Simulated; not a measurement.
**The substitutional impurity Cl_N in GaN (F-43m) at charge −1**

How does the lattice of GaN (F-43m) respond to Cl_N at charge −1, and which states lie at the filling edge? The model is a cell of 54 host atoms with 1 N taken out and 1 Cl put in.

Program: an electronic-structure code. Level of theory: plane-wave PAW DFT, r2SCAN; relaxation and single points of a defect supercell at fixed charge in a uniform background. Results are calculated unless marked as measured.

## Step 1: The starting structure

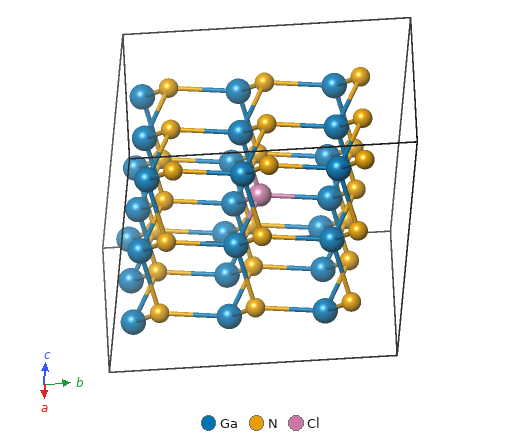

The starting structure, seen slightly off an axis (gallium blue, nitrogen orange, chlorine pink).

The cell holds 54 atoms: 27 Ga, 26 N and 1 Cl. Cell: a = 9.542 Å, b = 9.542 Å, c = 9.542 Å, α = 60.0°, β = 60.0°, γ = 60.0°. It derives from GaN (space group F-43m). Nearest the centre at fractional (0.417, 0.417, 0.417): Cl28 at 0.00 Å, Ga45 at 1.95 Å, Ga33 at 1.95 Å, Ga29 at 1.95 Å, Ga27 at 1.95 Å, N46 at 3.18 Å, N34 at 3.18 Å, N44 at 3.18 Å. The cell carries charge −1.

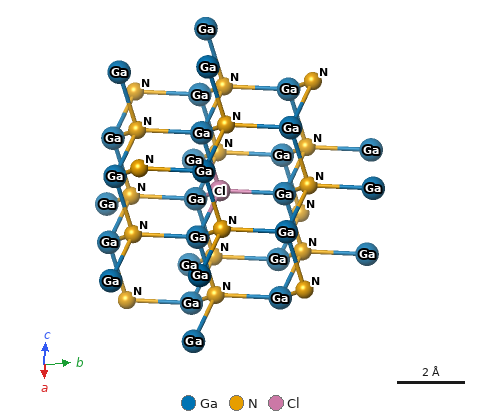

The atoms within 5 Å of the centre.

Coordinates:

```xyz
54
Lattice="0.0000 6.7473 6.7473 6.7473 0.0000 6.7473 6.7473 6.7473 0.0000" Properties=species:S:1:pos:R:3 pbc="T T T"
Ga    0.0000    0.0000    0.0000
N     1.1245    1.1245    1.1245
Ga    2.2491    2.2491    0.0000
N     3.3736    3.3736    1.1245
Ga    4.4982    4.4982    0.0000
N     5.6227    5.6227    1.1245
Ga    2.2491    0.0000    2.2491
N     3.3736    1.1245    3.3736
Ga    4.4982    2.2491    2.2491
N     5.6227    3.3736    3.3736
Ga    6.7473    4.4982    2.2491
N     7.8718    5.6227    3.3736
Ga    4.4982    0.0000    4.4982
N     5.6227    1.1245    5.6227
Ga    6.7473    2.2491    4.4982
N     7.8718    3.3736    5.6227
Ga    8.9964    4.4982    4.4982
N    10.1209    5.6227    5.6227
Ga    0.0000    2.2491    2.2491
N     1.1245    3.3736    3.3736
Ga    2.2491    4.4982    2.2491
N     3.3736    5.6227    3.3736
Ga    4.4982    6.7473    2.2491
N     5.6227    7.8718    3.3736
Ga    2.2491    2.2491    4.4982
N     3.3736    3.3736    5.6227
Ga    4.4982    4.4982    4.4982
Cl    5.6227    5.6227    5.6227
Ga    6.7473    6.7473    4.4982
N     7.8718    7.8718    5.6227
Ga    4.4982    2.2491    6.7473
N     5.6227    3.3736    7.8718
Ga    6.7473    4.4982    6.7473
N     7.8718    5.6227    7.8718
Ga    8.9964    6.7473    6.7473
N    10.1209    7.8718    7.8718
Ga    0.0000    4.4982    4.4982
N     1.1245    5.6227    5.6227
Ga    2.2491    6.7473    4.4982
N     3.3736    7.8718    5.6227
Ga    4.4982    8.9964    4.4982
N     5.6227   10.1209    5.6227
Ga    2.2491    4.4982    6.7473
N     3.3736    5.6227    7.8718
Ga    4.4982    6.7473    6.7473
N     5.6227    7.8718    7.8718
Ga    6.7473    8.9964    6.7473
N     7.8718   10.1209    7.8718
Ga    4.4982    4.4982    8.9964
N     5.6227    5.6227   10.1209
Ga    6.7473    6.7473    8.9964
N     7.8718    7.8718   10.1209
Ga    8.9964    8.9964    8.9964
N    10.1209   10.1209   10.1209
```

The host's dielectric constants go in as inputs: 6.00 for the electrons alone, 10.56 with the ions, computed on the host (DFPT, PBEsol, on the r2SCAN cell), and a cell off the functional's own equilibrium shifts the ionic part.

The cell's shortest repeat is 9.5 Å.

The run is spin-polarised, with the moment locked to 1 μB.

## Step 2: Relaxation, r2SCAN

Each atom starts 0.05 Å or so off its site in a random direction: a symmetric start keeps its symmetry, and would miss off-centre moves and Jahn–Teller distortions. Forces are taken on a 2×2×2 shifted mesh. The cell holds 1 electron more than the neutral one, with a uniform background that keeps it neutral on the whole. The electron count is odd, so at least one spin is unpaired; this run locks the moment at 1 μB.

The input, qm1_M1.relax/input.yaml:

```yaml
crystal:
  lattice:
    - [0.0, 6.74729083, 6.74729083]
    - [6.74729083, 0.0, 6.74729083]
    - [6.74729083, 6.74729083, 0.0]
  atoms:
    - { symbol: Ga, position: [0.0, 0.0, 0.0] }
    - { symbol: "N", position: [0.08333333, 0.08333333, 0.08333333] }
    - { symbol: Ga, position: [0.0, 0.0, 0.33333333] }
    - { symbol: "N", position: [0.08333333, 0.08333333, 0.41666667] }
    - { symbol: Ga, position: [0.0, 0.0, 0.66666667] }
    - { symbol: "N", position: [0.08333333, 0.08333333, 0.75] }
    - { symbol: Ga, position: [0.0, 0.33333333, 0.0] }
    - { symbol: "N", position: [0.08333333, 0.41666667, 0.08333333] }
    - { symbol: Ga, position: [0.0, 0.33333333, 0.33333333] }
    - { symbol: "N", position: [0.08333333, 0.41666667, 0.41666667] }
    - { symbol: Ga, position: [0.0, 0.33333333, 0.66666667] }
    - { symbol: "N", position: [0.08333333, 0.41666667, 0.75] }
    - { symbol: Ga, position: [0.0, 0.66666667, 0.0] }
    - { symbol: "N", position: [0.08333333, 0.75, 0.08333333] }
    - { symbol: Ga, position: [0.0, 0.66666667, 0.33333333] }
    - { symbol: "N", position: [0.08333333, 0.75, 0.41666667] }
    - { symbol: Ga, position: [0.0, 0.66666667, 0.66666667] }
    - { symbol: "N", position: [0.08333333, 0.75, 0.75] }
    - { symbol: Ga, position: [0.33333333, 0.0, 0.0] }
    - { symbol: "N", position: [0.41666667, 0.08333333, 0.08333333] }
    - { symbol: Ga, position: [0.33333333, 0.0, 0.33333333] }
    - { symbol: "N", position: [0.41666667, 0.08333333, 0.41666667] }
    - { symbol: Ga, position: [0.33333333, 0.0, 0.66666667] }
    - { symbol: "N", position: [0.41666667, 0.08333333, 0.75] }
    - { symbol: Ga, position: [0.33333333, 0.33333333, 0.0] }
    - { symbol: "N", position: [0.41666667, 0.41666667, 0.08333333] }
    - { symbol: Ga, position: [0.33333333, 0.33333333, 0.33333333] }
    - { symbol: Cl, position: [0.41666667, 0.41666667, 0.41666667] }
    - { symbol: Ga, position: [0.33333333, 0.33333333, 0.66666667] }
    - { symbol: "N", position: [0.41666667, 0.41666667, 0.75] }
    - { symbol: Ga, position: [0.33333333, 0.66666667, 0.0] }
    - { symbol: "N", position: [0.41666667, 0.75, 0.08333333] }
    - { symbol: Ga, position: [0.33333333, 0.66666667, 0.33333333] }
    - { symbol: "N", position: [0.41666667, 0.75, 0.41666667] }
    - { symbol: Ga, position: [0.33333333, 0.66666667, 0.66666667] }
    - { symbol: "N", position: [0.41666667, 0.75, 0.75] }
    - { symbol: Ga, position: [0.66666667, 0.0, 0.0] }
    - { symbol: "N", position: [0.75, 0.08333333, 0.08333333] }
    - { symbol: Ga, position: [0.66666667, 0.0, 0.33333333] }
    - { symbol: "N", position: [0.75, 0.08333333, 0.41666667] }
    - { symbol: Ga, position: [0.66666667, 0.0, 0.66666667] }
    - { symbol: "N", position: [0.75, 0.08333333, 0.75] }
    - { symbol: Ga, position: [0.66666667, 0.33333333, 0.0] }
    - { symbol: "N", position: [0.75, 0.41666667, 0.08333333] }
    - { symbol: Ga, position: [0.66666667, 0.33333333, 0.33333333] }
    - { symbol: "N", position: [0.75, 0.41666667, 0.41666667] }
    - { symbol: Ga, position: [0.66666667, 0.33333333, 0.66666667] }
    - { symbol: "N", position: [0.75, 0.41666667, 0.75] }
    - { symbol: Ga, position: [0.66666667, 0.66666667, 0.0] }
    - { symbol: "N", position: [0.75, 0.75, 0.08333333] }
    - { symbol: Ga, position: [0.66666667, 0.66666667, 0.33333333] }
    - { symbol: "N", position: [0.75, 0.75, 0.41666667] }
    - { symbol: Ga, position: [0.66666667, 0.66666667, 0.66666667] }
    - { symbol: "N", position: [0.75, 0.75, 0.75] }
  host:
    repeats: [3, 3, 3]
    atoms:
      - { symbol: Ga, position: [0.0, 0.0, 0.0] }
      - { symbol: "N", position: [0.25, 0.25, 0.25] }
total_charge: -1
basis:
  ecutwfc: 500
  xc_grid: 2
hamiltonian:
  xc: r2scan
  pseudopotentials: { kind: paw, paw: { folder: soft_1 } }
kpoints:
  mp_grid: { grid: [2, 2, 2], shift: [0.5, 0.5, 0.5] }
magnetization:
  spin_polarized: true
  initial_magnetization: 1
  spin_locking: { lock_magnetization: hard }
scf:
  occupations: { method: fixed }
  max_iter: 100
output:
  forces: true
  charged_corrections:
    epsilon: 6.0
    static_epsilon: 10.56
    defect_position: [0.416667, 0.416667, 0.416667]
relax:
  f_tol: 0.02
  max_steps: 80
  random_displacement: { amplitude: 0.05, seed: 5431 }
checkpoint:
  write: "../qm1_M1.relax.run"
  compress: false
  write_wavefunctions: true
  write_every: 100000
```

The run is started by

```bash
> dft run input.yaml --threads 4 --pin off --max-ram 15073MiB --backend cpu --events-out ev --progress --plain --runs-dir out
```

Numbers of over 12 decimals in the logs are rounded to 6 here.

Output:

```text
[... repeated set-up lines and file paths are left out, and long positions are rounded to six places ...]
Warning: This run holds its total moment fixed (magnetization.spin_locking.lock_magnetization: hard) and mixes its density by anderson or broyden (scf.mixing.algorithm, typed or taken by auto). [...]
Engine: dft, x86_64-unknown-linux-gnu
Pseudopotentials: kind: paw
Pseudopotential: Ga, paw, valence charge 13, recommended cutoff 500 eV (meta_gga), soft_1/Ga.paw
Pseudopotential: N, paw, valence charge 5, recommended cutoff 500 eV (meta_gga), soft_1/N.paw
Pseudopotential: Cl, paw, valence charge 7, recommended cutoff 500 eV (meta_gga), soft_1/Cl.paw
Functional definition: r2SCAN
  parameter k0 = 0.174
  parameter k1 = 0.065
  parameter a1 = 4.9479
  exchange = r2scan_x(k0 = k0, k1 = k1, a1 = a1)
  correlation = r2scan_c
Crystal: 54 atoms, lattice volume = 614.353 Å³
Basis set: ecut = 500 eV, 15593 PW (Γ), exchange–correlation on 144×144×144 points (8 copies of the dense FFT grid, shifted against one another)
Bands: 299, of which v1, the nominal top of the filled ones, is band 245 counted from 1 (244 counted from 0)
Symmetry: 1 space group operations
k-points: 4 of 8 (time reversal used)
Non-local potential: Ga, projectors of the file, l = 0: 2, l = 1: 2, l = 2: 3, l = 3: 1
Non-local potential: N, projectors of the file, l = 0: 2, l = 1: 2, l = 2: 1
Non-local potential: Cl, projectors of the file, l = 0: 2, l = 1: 2, l = 2: 1
PAW form: soft (Blöchl's): semilocal exchange-correlation on the pseudo side does not see the compensation charge
PAW frozen core: Ga, regenerated for the run's functional (the file was generated under x = pbe(κ = 0.804, μ = 0.219515), c = pbe(β = 0.066725))
PAW frozen core: N, regenerated for the run's functional (the file was generated under x = pbe(κ = 0.804, μ = 0.219515), c = pbe(β = 0.066725))
PAW frozen core: Cl, regenerated for the run's functional (the file was generated under x = pbe(κ = 0.804, μ = 0.219515), c = pbe(β = 0.066725))
PAW one-centre angular grid: Ga, 590 points (default); XC on 160 Gauss nodes
PAW one-centre angular grid: N, 302 points (default); XC on 160 Gauss nodes
PAW one-centre angular grid: Cl, 302 points (default); XC on 160 Gauss nodes
Initial density: superposition of atomic densities (chi_scale 0.1, normalization cell, long waves kept (reshape's long-wave potential 0.09 eV rms))
Starting moments: Σ|m| = 1 μB on 54 of 54 sites
Initial wavefunctions: pseudopotential atomic-orbital guess
Functional: x = r2scan, c = r2scan; τ floored in thin density (d = 2e-4 eV/Å³)
SCF iter   1: F=—  HF=-113450.473183 eV  |F-HF|=—  |Δ(HF+E_count)|=         —  Δρ=5.72e-2 (↑5.53e-2 ↓5.72e-2)  dr2=8.41e1  dr2_τ=2.05e0  dr2_m=2.63e-2  M=1.000 μB ∫|m|=1.036 μB  β_m=1.20  ethr=3.10e-3  ⟨swp⟩=4.2  Hψ=6412  notcnv=0  defer=392
preconditioner: auto → Resta (q_TF=auto, 2.626 Å⁻¹)  ε∞=4.5  [insulator: Δε(μ)=0.058 eV  Ē_g=17.773 eV  n_scr=168 (ndim 8)  ℏωp=33.1 eV  f_vac=0.000  ε∞_Penn≈4.5]
spin=Collinear: Resta preconditioning applied to the charge; magnetization (m = ρ↑ − ρ↓) channel mixes plain (no charge-response kernel on spin).
SCF iter   2: F=—  HF=-113437.178119 eV  |F-HF|=—  |Δ(HF+E_count)|=    1.33e1  Δρ=3.52e-2 (↑3.52e-2 ↓3.48e-2)  dr2=2.80e1  dr2_τ=1.19e-1  dr2_m=1.20e-2  M=1.000 μB ∫|m|=1.020 μB  β_m=1.20  ethr=3.10e-3  ⟨swp⟩=3.0  Hψ=4595  notcnv=0  defer=406  κ⁻¹=1.0e0(r=1)
SCF iter   3: F=—  HF=-113434.369153 eV  |F-HF|=—  |Δ(HF+E_count)|=    2.81e0  Δρ=1.79e-2 (↑1.62e-2 ↓1.79e-2)  dr2=3.71e0  dr2_τ=2.63e-2  dr2_m=1.86e-2  M=1.000 μB ∫|m|=1.035 μB  β_m=1.20  ethr=3.10e-3  ⟨swp⟩=4.0  Hψ=6697  notcnv=0  defer=415  κ⁻¹=7.4e-2(r=2)
SCF iter   4: F=—  HF=-113434.420942 eV  |F-HF|=—  |Δ(HF+E_count)|=   5.18e-2  Δρ=1.09e-2 (↑1.09e-2 ↓1.07e-2)  dr2=1.54e0  dr2_τ=1.29e-2  dr2_m=1.76e-3  M=1.000 μB ∫|m|=1.097 μB  β_m=1.20  ethr=7.59e-4  ⟨swp⟩=3.2  Hψ=2855  notcnv=0  defer=419  κ⁻¹=8.7e-3(r=3)
SCF iter   5: F=—  HF=-113434.389864 eV  |F-HF|=—  |Δ(HF+E_count)|=   3.11e-2  Δρ=2.26e-3 (↑2.10e-3 ↓2.26e-3)  dr2=1.32e-1  dr2_τ=1.39e-3  dr2_m=3.26e-3  M=1.000 μB ∫|m|=1.216 μB  β_m=1.20  ethr=3.16e-4  ⟨swp⟩=2.9  Hψ=4219  notcnv=0  defer=420  κ⁻¹=1.8e-3(r=4)
SCF iter   6: F=—  HF=-113434.401476 eV  |F-HF|=—  |Δ(HF+E_count)|=   1.16e-2  Δρ=1.66e-3 (↑1.53e-3 ↓1.66e-3)  dr2=3.56e-2  dr2_τ=2.20e-4  dr2_m=2.11e-4  M=1.000 μB ∫|m|=1.197 μB  β_m=1.20  ethr=2.69e-5  ⟨swp⟩=3.6  Hψ=3905  notcnv=0  defer=420  κ⁻¹=3.3e-4(r=5)
SCF iter   7: F=—  HF=-113434.421291 eV  |F-HF|=—  |Δ(HF+E_count)|=   1.98e-2  Δρ=9.70e-4 (↑9.70e-4 ↓8.90e-4)  dr2=8.94e-3  dr2_τ=8.04e-5  dr2_m=2.01e-4  M=1.000 μB ∫|m|=1.170 μB  β_m=1.20  ethr=7.28e-6  ⟨swp⟩=3.8  Hψ=4002  notcnv=0  defer=420  κ⁻¹=8.4e-5(r=6)
SCF iter   8: F=—  HF=-113434.428327 eV  |F-HF|=—  |Δ(HF+E_count)|=   7.04e-3  Δρ=3.25e-4 (↑3.25e-4 ↓3.09e-4)  dr2=3.01e-3  dr2_τ=1.60e-5  dr2_m=3.44e-5  M=1.000 μB ∫|m|=1.165 μB  β_m=1.20  ethr=1.83e-6  ⟨swp⟩=3.0  Hψ=4291  notcnv=0  defer=420  κ⁻¹=1.7e-5(r=7)
SCF iter   9: F=—  HF=-113434.428194 eV  |F-HF|=—  |Δ(HF+E_count)|=   1.33e-4  Δρ=2.16e-4 (↑2.16e-4 ↓1.82e-4)  dr2=7.79e-4  dr2_τ=2.83e-6  dr2_m=9.39e-6  M=1.000 μB ∫|m|=1.161 μB  β_m=1.20  ethr=6.16e-7  ⟨swp⟩=2.9  Hψ=4159  notcnv=0  defer=420  κ⁻¹=1.0e-5(r=8)
[...]
relax step  12: F+E_penalty+E_count = -113442.25774512 eV  Δ(F+E_penalty+E_count) = +6.371e-3 eV  max|allowed force component| = 1.274e-1 eV/Å  Δτ_max = 0.0361 Å  (13 SCF iters, rejected (line search))
[...]
relax step  13: F+E_penalty+E_count = -113442.26587756 eV  Δ(F+E_penalty+E_count) = -1.762e-3 eV  max|allowed force component| = 9.658e-3 eV/Å  Δτ_max = 0.0140 Å  (10 SCF iters, accepted)
NSCF: frozen V_eff on 4 k-points
the band table was solved once a step of the walk had ended and its energy, with any forces and stress, was formed, with the checks that follow a solve (9189 applications of the Hamiltonian). They found nothing against the state; [...]
iter 1 solved again at ethr=6.54e-12 eV; its pass at ethr=3.10e-3 eV (dr2=3.20e-8 eV) is discarded
SCF iter   1: F=—  HF=-113442.265878 eV  |F-HF|=—  |Δ(HF+E_count)|=         —  Δρ=1.44e-6 (↑1.40e-6 ↓1.44e-6)  dr2=3.19e-8  dr2_τ=1.68e-10  dr2_m=2.14e-10  M=1.000 μB ∫|m|=1.122 μB  β_m=1.20  ethr=6.54e-12  ⟨swp⟩=1.0  Hψ=6640  notcnv=0
SCF iter   2: F=-113442.265878 eV  HF=-113442.265878 eV  |F-HF|=2.94e-8  |Δ(HF+E_count)|=   2.99e-8  Δρ=1.12e-6 (↑1.10e-6 ↓1.12e-6)  dr2=2.06e-8  dr2_τ=9.59e-11  dr2_m=7.85e-12  M=1.000 μB ∫|m|=1.122 μB  ethr=6.53e-12  ⟨swp⟩=2.5  Hψ=4387  notcnv=0
SCF 14 converged in 2 iterations: F = -113442.265878 eV  dr2 = 2.06e-8
NSCF: frozen V_eff on 4 k-points
the band table was solved once a step of the walk had ended and its energy, with any forces and stress, was formed, with the checks that follow a solve (7136 applications of the Hamiltonian). They found nothing against the state; [...]
SCF converged after 2 iterations
Stability not checked: this state was not tested for a lower state beside it, because the mixer in use, unlike msr1, does not test its closes by its own steps (another_mixer; see scf.mixing.algorithm and scf.lower_state_search)
Magnetization: 1.0000 μB (245.0000 up, 244.0000 down)
Absolute magnetization: 1.1277 μB (∫|ρ↑−ρ↓|, with the PAW one-centre terms)
Spin contamination: 0.0122 ħ² per cell (⟨S²⟩ above its minimum at these occupations)
Per-site moments (μB) at R_I (Å): [(0.000305673, 0.788542), (0.0056578, 0.786024), (0.00277045, 0.802696), [... 51 left out ...]
Free energy (F): -113442.265878 eV
Harris-Foulkes:  -113442.265878 eV  (|F-HF|=2.94e-8)
Internal energy: -113442.265878 eV  (E = F + TS)
E sigma→0 (E₀):  -113442.265878 eV
Fermi energy:    12.831641 (↑ 12.831641, ↓ 12.610723) eV
--- Per-component energies (eV) ---
  E_band       = -314.867638
  E_kinetic    = 6561.310748
  E_local      = -38595.730690  (includes V_loc(G=0)·N_el)
  E_nonlocal   = -1434.300530
  E_hartree    = 24488.436340
  E_xc         = -3194.593845
  E_vxc        = -3856.434876  (∫ρ·V_xc dr)
  E_paw        = -58350.248740  (= ΣΔE_a)
  E_vpaw       = -12176.323844  (= ΣTr[D̂ρ^β])
  E_aug_tail   = 0.000703  (compensation charges beyond the density's cutoff)
  E_vtau       = 209.737706  (kinetic-family band-sum trace: ∫τ·v_τ [+ j·A + Jᵃ·Aᵃ] dr)
  E_ewald      = -42898.602008
  E_core_change = -18.537856  (= ΣΔE_core)
  E_smearing   = -0.000000  (= −TS)
  E_closure    = -0.000000  (closes the sum)
  E_deformation_potential = -18.266134  (in the stress; not in F)
  Σ components = -113442.265878   (vs F -113442.265878, Δ=0.00e0)
--- Forces (eV/Å), atoms counted from 1 ---
  atom   1  Ga    -0.00415528    -0.00065065    -0.00437971
  atom   2  N      0.00302073     0.00448404    -0.00165994
  [... 24 atoms left out ...]
  atom  27  Ga    -0.00220835     0.00018996    -0.00592824
  atom  28  Cl     0.00336850     0.00604012    -0.00100330
  atom  29  Ga    -0.00541256    -0.00795331     0.00517928
  atom  30  N      0.00429349     0.00436871    -0.00064406
  [... 2 atoms left out ...]
  atom  33  Ga    -0.00102015    -0.00389864    -0.00469274
  atom  34  N      0.00350334     0.00456802     0.00319726
  [... 5 atoms left out ...]
  atom  40  N      0.00114434    -0.00028475     0.00462738
  [... 3 atoms left out ...]
  atom  44  N      0.00063427     0.00451247     0.00262936
  atom  45  Ga     0.00513978    -0.00240331    -0.00648208
  atom  46  N     -0.00854176     0.00218238     0.00323439
  [... 8 atoms left out ...]
  max |Σ_I F_I| component: 4.78e-3 eV/Å
--- Charged-cell corrections in eV (Makov–Payne, q = -1.000 e, ε = 10.560) ---
  F (periodic)     = -113442.265878  (uncorrected; the corrections below are reported, never added to it)
  E_corr1          = +0.231646  (monopole, q²α_M/2εL)
  F Makov-Payne    = -113442.034232  (F + E_corr1; no measured alignment; for a localised charge, not one spread in a band: unchecked)
  no potential alignment in this run, which stands beside a crystal: run the host's input off dft write-host-input, and read the two finished runs by dft place-levels (neither reads a slab, a wire or a sheet, whose cell leaves a vacuum)
--- Band table (eV; the first three rows and the last of 8) ---
  k-point 0 ↑: bands = ["-7.9973", "-7.1364", "-6.7629", "-6.6685", [... 291 left out ...] "19.2560", "19.5702", "19.6551", "19.9146"]
  k-point 1 ↑: bands = ["-7.9845", "-7.0273", "-6.8365", "-6.7441", [... 291 left out ...] "18.9921", "19.2736", "19.3719", "19.4733"]
  [... further k-points left out ...]
--- Relaxed structure (13 steps of the walk, 10 accepted, 0 SCFs on fresh bases) ---
  F+E_penalty+E_count = -113442.26587756 eV   max|allowed force component| = 9.658e-3 eV/Å
  atoms:
    - { symbol: Ga, position: [-0.000918, 2.0844589968745575e-5, -0.000200] }
    - { symbol: N, position: [0.076041, 0.091259, 0.076753] }
    [... 24 atoms left out ...]
    - { symbol: Ga, position: [0.309248, 0.304077, 0.309952] }
    - { symbol: Cl, position: [0.410365, 0.422833, 0.411054] }
    - { symbol: Ga, position: [0.321241, 0.316269, 0.709329] }
    - { symbol: N, position: [0.416765, 0.415788, 0.753222] }
    [... 2 atoms left out ...]
    - { symbol: Ga, position: [0.303146, 0.758904, 0.303834] }
    - { symbol: N, position: [0.424867, 0.744201, 0.425582] }
    [... 5 atoms left out ...]
    - { symbol: N, position: [0.754988, 0.077446, 0.417657] }
    [... 3 atoms left out ...]
    - { symbol: N, position: [0.750846, 0.416328, 0.082664] }
    - { symbol: Ga, position: [0.708553, 0.316311, 0.321946] }
    - { symbol: N, position: [0.752476, 0.415805, 0.417509] }
    [... 8 atoms left out ...]
```

Wall time 35 min (4 threads of Intel Xeon Platinum 8259CL at 2.50GHz (Skylake/Cascade Lake), shared host); peak memory 6.2 GiB; 2.1 h of CPU time.

[end of part 1 of 2]

[Logs are printed without paths, hosts, clocks, repeated set-up lines and the standing remarks that a program may print on its own settings, such as how far it seeks lower states.]

[Hosts, paths, dates, database ids (printed as entryN), source tags and the programs' standing remarks are cut or masked in the printed files.]

[A defect's name tells the site on which it was built; relaxed atoms can leave that site.]

[For some hosts the program warned that the k-mesh of the response run may be too coarse for force constants and the static dielectric constant; such warnings are not shown here.]
